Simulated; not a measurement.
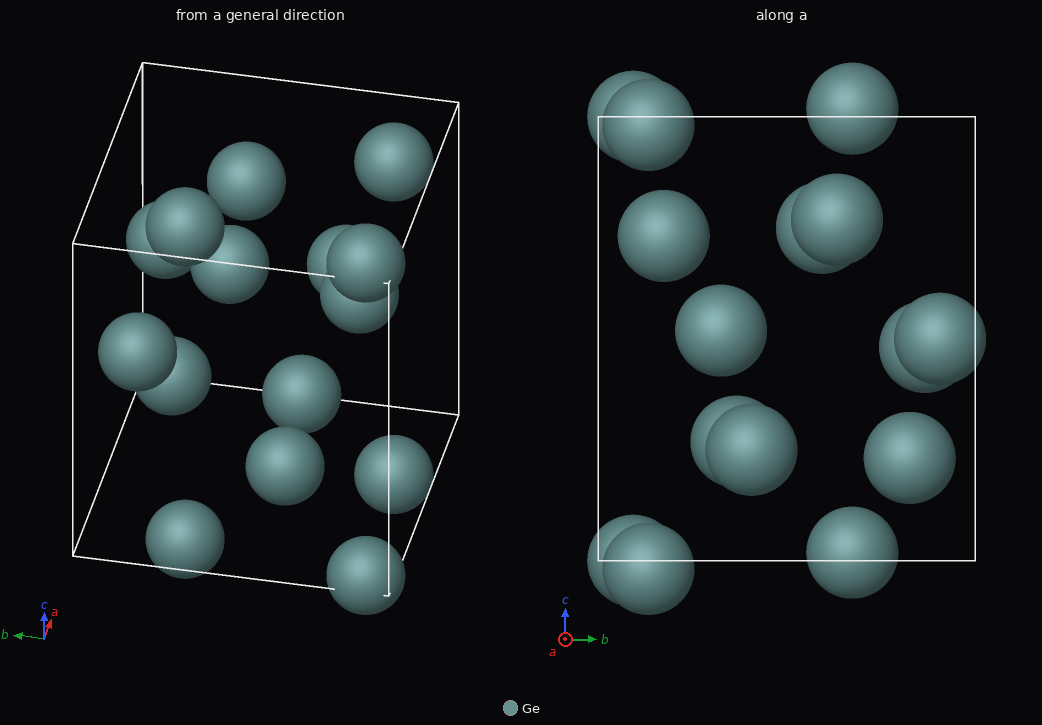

The figure gives a spheres-only picture of the atoms, viewed from a general direction and along the a axis. The lines enclose the conventional unit cell; boundary atoms appear with their images.

What is the number of atoms per cell?

12 (germanium), counting shared atoms by their share.

What is the Bravais lattice?

Primitive tetragonal.

Name the space group.

P4_32_12 (No. 96), with Ge on 4a and Ge on 8b.

It goes back to a structure as deposited in the Crystallography Open Database. The cell was then strained or its atoms displaced on purpose. The atoms were relaxed in a fixed cell with DFT, PBE, plane-wave PAW, scalar-relativistic, frozen cores.

At this level of theory the cell isn't at rest (compressed, at 8 GPa), so its distances can differ from those at equilibrium, the more so the softer the solid.

The run behind this (12 atoms in its input) took 88 s (wall time) on 4 threads of Intel Xeon Platinum 8259CL (Skylake/Cascade Lake), with a peak memory of 1.7 GiB. The host was shared with other jobs. The program was a development build.
